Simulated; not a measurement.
# Electron bands of KI

KI, cubic, space group Fm3̄m (No. 225), with a = 7.066 Å. The plot shows bands calculated with the PBE functional (a plane-wave cutoff of 420 eV and 6 × 6 × 6 k-points). Dots are the computed points. Zero is the top of the valence band.

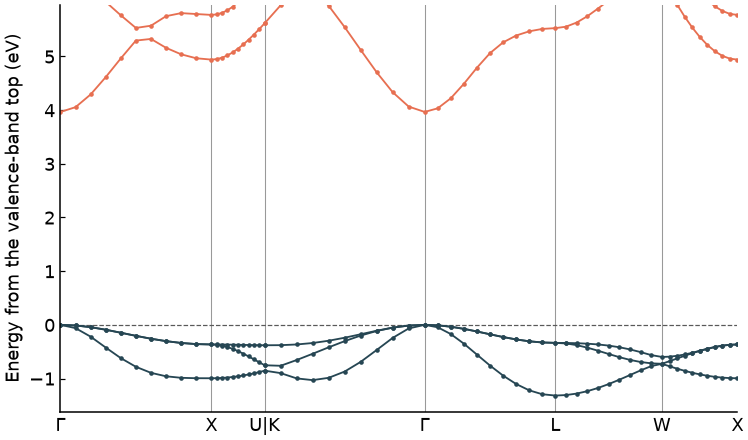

## Exercises

1. Where on the path is the highest filled state?
2. Where is the bottom of the conduction band?
3. Is the gap on this path direct, and how large is it?

## Answers

1. At Γ.
2. At Γ.
3. Direct, 3.97 eV.

Gaps from PBE tend to fall short of measured ones, often by a third or more. The run leaves out spin–orbit coupling, which for I splits and shifts bands noticeably.

The run (SCF and bands, PBE, KI, 2 atoms, k-mesh 6×6×6, cutoff 420 eV) took 8.1 s on 1 × NVIDIA H100 80GB HBM3 (shared by up to 6 runs) with 3 threads of AMD EPYC 7R13 (Zen 3), shared host.
